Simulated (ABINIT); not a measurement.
# AgCl (Pm-3m): a self-consistent loop beyond G0W0, cycle by cycle, part 3 of 3

Aim: iterate the self-energy on AgCl (Pm-3m) and follow the gap from cycle to cycle.

ABINIT 10.8.3; LDA and many-body steps on it, plane waves. Known limits of the many-body steps: not at the basis limit; d shell near the gap, gap tends to lie low; no spin-orbit coupling; coarse k mesh.

So far. Step 11 (evGW, cycle 1): Against G0W0 in ABINIT (4×4×4 mesh, 62 bands, screening to 130.6 eV, Godby-Needs plasmon pole), the gap moves by +0.604 eV. Step 14 (evGW, cycle 2): Against the cycle before, the gap moves by +0.071 eV.

## (15) Screening, 4×4×4 mesh, 62 bands, screening to 130.6 eV

This step: RPA screening on LDA, plane waves, norm-conserving pseudopotentials.

File run.abi:

```
acell 3*1.0 Angstrom
rprim 
  3.433973000000 0.000000000000 0.000000000000
  0.000000000000 3.433973000000 0.000000000000
  0.000000000000 0.000000000000 3.433973000000
ntypat 2
znucl 47 17
natom 2
typat 1 2
xred 
  0.000000000000 0.000000000000 0.000000000000
  0.500000000000 0.500000000000 0.500000000000
pp_dirpath "pseudos"
pseudos "Ag.upf, Cl.upf"
ecut 39
ngkpt 4 4 4
nshiftk 1
shiftk 0 0 0
kptopt 1
chksymbreak 0
istwfk *1
occopt 1
irdwfk 1
optdriver 3
nband 62
ecuteps 4.8
inclvkb 2
awtr 1
symchi 1
gwcalctyp 10
mbpt_sciss 2.257 eV
nqptdm 1
qptdm 
  0 0 0
indata_prefix "in"
outdata_prefix "out"
tmpdata_prefix "tmp"
```

Started as:

```bash
$ OMP_NUM_THREADS=1 mpirun -n 4 abinit run.abi > log
```

Numbers of over 12 decimals in the logs are rounded to 6 here.

The program printed:

```text
.Version 10.8.3 of ABINIT. v10.8.2 released Aug 2026.

 Symmetries : space group Pm -3 m (#221); Bravais cP (primitive cubic)
[... echo of the input left out ...]
== DATASET  1 ==================================================================
-   mpi_nproc: 4, omp_nthreads: 1 (-1 if OMP is not activated)

--- !DatasetInfo
iteration_state: {dtset: 1, }
dimensions: {natom: 2, nkpt: 10, mband: 62, nsppol: 1, nspinor: 1, nspden: 1, mpw: 3197, }
cutoff_energies: {ecut:  39.0, pawecutdg:  -1.0, }
[...]
[... chi0 elements left out ...]
 For q-point:  0.000010 0.000020 0.000030
  dielectric constant =   5.6979
  dielectric constant without local fields =   6.0224

  Average fulfillment of the sum rule on Im[epsilon] for q-point    1 :     52.04  [%]
[... wings left out ...]
== END DATASET(S) ==============================================================
================================================================================

 -outvars: echo values of variables after computation  --------
           etotal      0.0000000000E+00
            nband          62
             nkpt          10
          spgroup         221
 [... the other variables as echoed above ...]

 Calculation completed.
```

It took 4.8 s on 4 MPI ranks of Arm Neoverse V1, shared host; peak memory 0.47 GiB.

Numbers from this step:

| Item | Value |
| --- | --- |
| ε∞ with local fields, on this mesh, along the program's q direction | 5.698 |
| the same without local fields | 6.022 |
| plasma frequency | 29.75 eV |
| plane waves in the screening matrix | 147 |

This screening uses the functional's bands under a rigid shift, the mean opening of the cycle before.

## (16) Screening, 4×4×4 mesh, 62 bands, screening to 130.6 eV

This step: RPA screening on LDA from quasiparticle energies, plane waves, norm-conserving pseudopotentials.

Changes to run.abi since step 15:

```diff
@@ -29,7 +29,15 @@
 symchi 1
+irdqps 1
 gwcalctyp 10
-mbpt_sciss 2.257 eV
-nqptdm 1
+nqptdm 9
 qptdm 
-  0 0 0
+  0.2500000000 0.0000000000 0.0000000000
+  0.5000000000 0.0000000000 0.0000000000
+  0.2500000000 0.2500000000 0.0000000000
+  0.5000000000 0.2500000000 0.0000000000
+  0.5000000000 0.5000000000 0.0000000000
+  0.2500000000 0.2500000000 0.2500000000
+  0.5000000000 0.2500000000 0.2500000000
+  0.5000000000 0.5000000000 0.2500000000
+  0.5000000000 0.5000000000 0.5000000000
 indata_prefix "in"
```

File mrgscr.stdin:

```
2
merged
q0_SCR
out_SCR
1
```

Started as:

```bash
$ OMP_NUM_THREADS=1 mpirun -n 4 abinit run.abi > log; mrgscr < mrgscr.stdin
```

The program printed:

```text
.Version 10.8.3 of ABINIT. v10.8.2 released Aug 2026.

 Symmetries : space group Pm -3 m (#221); Bravais cP (primitive cubic)
[... echo of the input left out ...]
== DATASET  1 ==================================================================
-   mpi_nproc: 4, omp_nthreads: 1 (-1 if OMP is not activated)

--- !DatasetInfo
iteration_state: {dtset: 1, }
dimensions: {natom: 2, nkpt: 10, mband: 62, nsppol: 1, nspinor: 1, nspden: 1, mpw: 3197, }
cutoff_energies: {ecut:  39.0, pawecutdg:  -1.0, }
[...]
q-point number  1        q = ( 0.250000, 0.000000, 0.000000) [r.l.u.]
--------------------------------------------------------------------------------
[... chi0 elements left out ...]
  Average fulfillment of the sum rule on Im[epsilon] for q-point    2 :     73.73  [%]

--------------------------------------------------------------------------------
  q-point number  2        q = ( 0.500000, 0.000000, 0.000000) [r.l.u.]
--------------------------------------------------------------------------------
[... chi0 elements left out ...]
  Average fulfillment of the sum rule on Im[epsilon] for q-point    3 :     64.76  [%]

 [... 7 further q-points ...]
```

Elapsed: 13 s, on 4 MPI ranks; peak memory 0.57 GiB; 50 s of CPU time.

This step gave:

```yaml
plasma_frequency: 29.75 eV
plane_waves_in_the_screening_matrix: 147
```

This screening reads the quasiparticle levels of the cycle before.

## (17) evGW, cycle 3

This step: evGW on LDA, plane waves, norm-conserving pseudopotentials.

Changes to run.abi since step 16:

```diff
@@ -23,12 +23,10 @@
 irdwfk 1
-optdriver 3
+optdriver 4
 nband 62
-ecuteps 4.8
-inclvkb 2
-awtr 1
-symchi 1
-irdqps 1
 gwcalctyp 10
-nqptdm 9
-qptdm 
+ecutsigx 39
+symsigma 1
+nkptgw 10
+kptgw 
+  0.0000000000 0.0000000000 0.0000000000
   0.2500000000 0.0000000000 0.0000000000
@@ -42,2 +40,17 @@
   0.5000000000 0.5000000000 0.5000000000
+bdgw 
+  6 32
+  6 32
+  6 32
+  6 32
+  6 32
+  6 32
+  6 32
+  6 32
+  6 32
+  6 32
+ecuteps 4.8
+irdscr 1
+ppmodel 1
+irdqps 1
 indata_prefix "in"
```

Started as:

```bash
$ OMP_NUM_THREADS=1 mpirun -n 4 abinit run.abi > log
```

The program printed:

```text
.Version 10.8.3 of ABINIT. v10.8.2 released Aug 2026.

 Symmetries : space group Pm -3 m (#221); Bravais cP (primitive cubic)
[... echo of the input left out ...]
== DATASET  1 ==================================================================
-   mpi_nproc: 4, omp_nthreads: 1 (-1 if OMP is not activated)

--- !DatasetInfo
iteration_state: {dtset: 1, }
dimensions: {natom: 2, nkpt: 10, mband: 62, nsppol: 1, nspinor: 1, nspden: 1, mpw: 3197, }
cutoff_energies: {ecut:  39.0, pawecutdg:  -1.0, }
[...]
.  kptgw no:  3; Maximum DeltaE = (   0.028   0.000) for band index: 27
[...]
.  kptgw no:  9; Maximum DeltaE = (   0.015  -0.007) for band index: 27
.  kptgw no: 10; Maximum DeltaE = (   0.014  -0.010) for band index: 25

== END DATASET(S) ==============================================================
================================================================================

 -outvars: echo values of variables after computation  --------
           etotal      0.0000000000E+00
            nband          62
             nkpt          10
          spgroup         221
 [... the other variables as echoed above ...]

 Calculation completed.
```

The job ended after 2.3 min (4 MPI ranks; peak memory 1.8 GiB).

Numbers from this step:

| Item | Value |
| --- | --- |
| quasiparticle gap on the mesh | 2.392 eV |
| gap of the density functional on the mesh | 0.2732 eV |
| k of the valence top | 0.5, 0, 0 |
| k of the conduction bottom | 0, 0, 0 |
| least direct quasiparticle gap on the computed points | 3.963 eV |

Against the cycle before, the gap moves by +0.013 eV.

## (18) Screening, 4×4×4 mesh, 62 bands, screening to 130.6 eV

This step: RPA screening on LDA, plane waves, norm-conserving pseudopotentials.

File run.abi:

```
acell 3*1.0 Angstrom
rprim 
  3.433973000000 0.000000000000 0.000000000000
  0.000000000000 3.433973000000 0.000000000000
  0.000000000000 0.000000000000 3.433973000000
ntypat 2
znucl 47 17
natom 2
typat 1 2
xred 
  0.000000000000 0.000000000000 0.000000000000
  0.500000000000 0.500000000000 0.500000000000
pp_dirpath "pseudos"
pseudos "Ag.upf, Cl.upf"
ecut 39
ngkpt 4 4 4
nshiftk 1
shiftk 0 0 0
kptopt 1
chksymbreak 0
istwfk *1
occopt 1
irdwfk 1
optdriver 3
nband 62
ecuteps 4.8
inclvkb 2
awtr 1
symchi 1
gwcalctyp 10
mbpt_sciss 2.271 eV
nqptdm 1
qptdm 
  0 0 0
indata_prefix "in"
outdata_prefix "out"
tmpdata_prefix "tmp"
```

The program printed:

```text
.Version 10.8.3 of ABINIT. v10.8.2 released Aug 2026.

 Symmetries : space group Pm -3 m (#221); Bravais cP (primitive cubic)
[... echo of the input left out ...]
== DATASET  1 ==================================================================
-   mpi_nproc: 4, omp_nthreads: 1 (-1 if OMP is not activated)

--- !DatasetInfo
iteration_state: {dtset: 1, }
dimensions: {natom: 2, nkpt: 10, mband: 62, nsppol: 1, nspinor: 1, nspden: 1, mpw: 3197, }
cutoff_energies: {ecut:  39.0, pawecutdg:  -1.0, }
[...]
[... chi0 elements left out ...]
 For q-point:  0.000010 0.000020 0.000030
  dielectric constant =   5.6885
  dielectric constant without local fields =   6.0124

  Average fulfillment of the sum rule on Im[epsilon] for q-point    1 :     52.06  [%]
[... wings left out ...]
== END DATASET(S) ==============================================================
================================================================================

 -outvars: echo values of variables after computation  --------
           etotal      0.0000000000E+00
            nband          62
             nkpt          10
          spgroup         221
 [... the other variables as echoed above ...]

 Calculation completed.
```

It took 4.6 s on 4 MPI ranks; peak memory 0.47 GiB; 18 s of CPU time.

Numbers from this step:

```yaml
eps_infinity_with_local_fields_on_this_mesh_along_the_program_s_q_direction: 5.689
the_same_without_local_fields: 6.012
plasma_frequency: 29.75 eV
plane_waves_in_the_screening_matrix: 147
```

This screening uses the functional's bands under a rigid shift, the mean opening of the cycle before.

## (19) Screening, 4×4×4 mesh, 62 bands, screening to 130.6 eV

This step: RPA screening on LDA from quasiparticle energies, plane waves, norm-conserving pseudopotentials.

Changes to run.abi since step 18:

```diff
@@ -29,7 +29,15 @@
 symchi 1
+irdqps 1
 gwcalctyp 10
-mbpt_sciss 2.271 eV
-nqptdm 1
+nqptdm 9
 qptdm 
-  0 0 0
+  0.2500000000 0.0000000000 0.0000000000
+  0.5000000000 0.0000000000 0.0000000000
+  0.2500000000 0.2500000000 0.0000000000
+  0.5000000000 0.2500000000 0.0000000000
+  0.5000000000 0.5000000000 0.0000000000
+  0.2500000000 0.2500000000 0.2500000000
+  0.5000000000 0.2500000000 0.2500000000
+  0.5000000000 0.5000000000 0.2500000000
+  0.5000000000 0.5000000000 0.5000000000
 indata_prefix "in"
```

mrgscr.stdin is that of step 16.

Started as:

```bash
$ OMP_NUM_THREADS=1 mpirun -n 4 abinit run.abi > log; mrgscr < mrgscr.stdin
```

The program printed:

```text
.Version 10.8.3 of ABINIT. v10.8.2 released Aug 2026.

 Symmetries : space group Pm -3 m (#221); Bravais cP (primitive cubic)
[... echo of the input left out ...]
== DATASET  1 ==================================================================
-   mpi_nproc: 4, omp_nthreads: 1 (-1 if OMP is not activated)

--- !DatasetInfo
iteration_state: {dtset: 1, }
dimensions: {natom: 2, nkpt: 10, mband: 62, nsppol: 1, nspinor: 1, nspden: 1, mpw: 3197, }
cutoff_energies: {ecut:  39.0, pawecutdg:  -1.0, }
[...]
q-point number  1        q = ( 0.250000, 0.000000, 0.000000) [r.l.u.]
--------------------------------------------------------------------------------
[... chi0 elements left out ...]
  Average fulfillment of the sum rule on Im[epsilon] for q-point    2 :     73.80  [%]

--------------------------------------------------------------------------------
  q-point number  2        q = ( 0.500000, 0.000000, 0.000000) [r.l.u.]
--------------------------------------------------------------------------------
[... chi0 elements left out ...]
  Average fulfillment of the sum rule on Im[epsilon] for q-point    3 :     64.81  [%]

 [... 7 further q-points ...]
```

Wall time 12 s (4 MPI ranks); peak memory 0.57 GiB.

This step gave:

```yaml
plasma_frequency: 29.75 eV
plane_waves_in_the_screening_matrix: 147
```

This screening reads the quasiparticle levels of the cycle before.

## (20) evGW, cycle 4

This step: evGW on LDA, plane waves, norm-conserving pseudopotentials.

Changes to run.abi since step 19:

```diff
@@ -23,12 +23,10 @@
 irdwfk 1
-optdriver 3
+optdriver 4
 nband 62
-ecuteps 4.8
-inclvkb 2
-awtr 1
-symchi 1
-irdqps 1
 gwcalctyp 10
-nqptdm 9
-qptdm 
+ecutsigx 39
+symsigma 1
+nkptgw 10
+kptgw 
+  0.0000000000 0.0000000000 0.0000000000
   0.2500000000 0.0000000000 0.0000000000
@@ -42,2 +40,17 @@
   0.5000000000 0.5000000000 0.5000000000
+bdgw 
+  6 32
+  6 32
+  6 32
+  6 32
+  6 32
+  6 32
+  6 32
+  6 32
+  6 32
+  6 32
+ecuteps 4.8
+irdscr 1
+ppmodel 1
+irdqps 1
 indata_prefix "in"
```

Started as:

```bash
$ OMP_NUM_THREADS=1 mpirun -n 4 abinit run.abi > log
```

The program printed:

```text
.Version 10.8.3 of ABINIT. v10.8.2 released Aug 2026.

 Symmetries : space group Pm -3 m (#221); Bravais cP (primitive cubic)
[... echo of the input left out ...]
== DATASET  1 ==================================================================
-   mpi_nproc: 4, omp_nthreads: 1 (-1 if OMP is not activated)

--- !DatasetInfo
iteration_state: {dtset: 1, }
dimensions: {natom: 2, nkpt: 10, mband: 62, nsppol: 1, nspinor: 1, nspden: 1, mpw: 3197, }
cutoff_energies: {ecut:  39.0, pawecutdg:  -1.0, }
[...]
.  kptgw no:  3; Maximum DeltaE = (  -0.002   0.003) for band index: 27
[...]
.  kptgw no:  9; Maximum DeltaE = (   0.004  -0.008) for band index: 27
.  kptgw no: 10; Maximum DeltaE = (   0.004  -0.010) for band index: 25

== END DATASET(S) ==============================================================
================================================================================

 -outvars: echo values of variables after computation  --------
           etotal      0.0000000000E+00
            nband          62
             nkpt          10
          spgroup         221
 [... the other variables as echoed above ...]

 Calculation completed.
```

The job ended after 2.3 min (4 MPI ranks; peak memory 1.8 GiB).

This step gave:

| Property | Result |
| --- | --- |
| quasiparticle gap on the mesh | 2.395 eV |
| gap of the density functional on the mesh | 0.2732 eV |
| k of the valence top | 0.5, 0, 0 |
| k of the conduction bottom | 0, 0, 0 |
| least direct quasiparticle gap on the computed points | 3.966 eV |

Against the cycle before, the gap moves by +0.003 eV.

## (21) Side by side

Times are wall times on 4 MPI ranks of Arm Neoverse V1, shared host, good to a factor of about two. A run's time includes the screening step that it read.

| run | mesh | bands | screening cutoff (eV) | DFT gap (eV) | gap on the mesh (eV) | direct (eV) | ε∞ used | time |
| --- | --- | --- | --- | --- | --- | --- | --- | --- |
| G0W0 | 4×4×4 | 62 | 130.6 | 0.273 | 1.704 | 3.290 | 8.35 | 20 s |
| evGW0, cycle 1 | 4×4×4 | 62 | 130.6 | 0.273 | 2.053 | 3.662 | 8.35 | 2.5 min |
| evGW0, cycle 2 | 4×4×4 | 62 | 130.6 | 0.273 | 1.907 | 3.479 | 8.35 | 2.5 min |
| evGW0, cycle 3 | 4×4×4 | 62 | 130.6 | 0.273 | 1.921 | 3.501 | 8.35 | 2.5 min |
| evGW0, cycle 4 | 4×4×4 | 62 | 130.6 | 0.273 | 1.920 | 3.498 | 8.35 | 2.5 min |
| evGW, cycle 1 | 4×4×4 | 62 | 130.6 | 0.273 | 2.308 | 3.886 | 6.08 | 2.6 min |
| evGW, cycle 2 | 4×4×4 | 62 | 130.6 | 0.273 | 2.379 | 3.951 | 5.75 | 2.6 min |
| evGW, cycle 3 | 4×4×4 | 62 | 130.6 | 0.273 | 2.392 | 3.963 | 5.70 | 2.6 min |
| evGW, cycle 4 | 4×4×4 | 62 | 130.6 | 0.273 | 2.395 | 3.966 | 5.69 | 2.5 min |

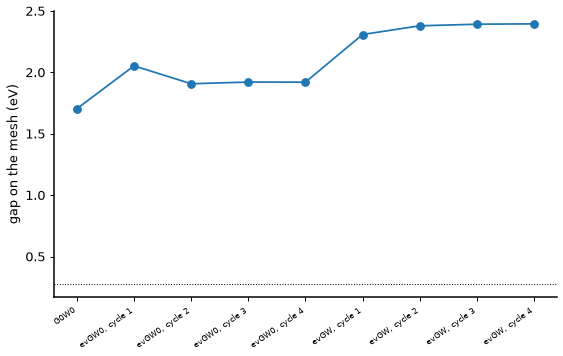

The gap through the cycles; the dotted line is the starting gap.

## (22) Summary of results

| Item | Value |
| --- | --- |
| G0W0 | 1.704 eV |
| evGW0, cycle 1 | 2.053 eV |
| evGW0, cycle 2 | 1.907 eV |
| evGW0, cycle 3 | 1.921 eV |
| evGW0, cycle 4 | 1.920 eV |
| evGW, cycle 1 | 2.308 eV |
| evGW, cycle 2 | 2.379 eV |
| evGW, cycle 3 | 2.392 eV |
| evGW, cycle 4 | 2.395 eV |
| known limits | not at the basis limit; d shell near the gap, gap tends to lie low; no spin-orbit coupling; coarse k mesh |

**Reading.** Only the bands that the input lists are updated; the others, empty or deep, keep the functional's energies or take a rigid shift. The evGW loop starts from the last levels of evGW0, so its cycles and time come on top of those. evGW0 ends at 1.92 eV, +0.22 eV from G0W0, after 4 cycles that took 9.1 min beside the first screening; the last moved the gap by 0.001 eV. evGW ends at 2.40 eV, +0.69 eV from G0W0, after 4 cycles that took 10 min beside the first screening; the last moved the gap by 0.003 eV. The first cycle of evGW0 takes the full correction, without the factor Z, so it overshoots the one-shot value. Bands and cutoff are finite, so the gap is not at the basis limit. The miss can reach some tenths of an eV and take either sign; the mesh is an error of its own. The 4×4×4 mesh is coarse for this cell, which bears on the long-range parts of exchange and screening. In the updated screening the q = 0 part is built from Kohn-Sham bands under a rigid shift, the other q from the quasiparticle levels. A d shell, filled or nearly so, lies near the gap. One-shot GW converges very slowly in bands there, not always from below, and on a semilocal start the gap tends to come out low; starts rich in exact exchange can overshoot instead. The many-body steps are scalar-relativistic: spin-orbit coupling is not in them.

[Paths, hosts, dates, memory and timing lines, banners, echoed tables and standing remarks are left out of the program output.]

[Logs are printed without paths, hosts, clocks, repeated set-up lines and the standing remarks that a program may print on its own settings, such as how far it seeks lower states.]

[Runs of the session that timed out or met a known fault of the program may be left out.]

[Hosts, paths, dates, database ids (printed as entryN), source tags and the programs' standing remarks are cut or masked in the printed files.]

[G0W0 gaps are taken among the corrected bands and points alone; a level outside them can change the order at an edge.]

[Where the unnamed code stands beside ABINIT at settings called matched, ABINIT's density can come from a denser mesh and the files from another edition; pairs whose starting gaps differed by over 0.03 eV were left out, so agreement reads better than it is.]
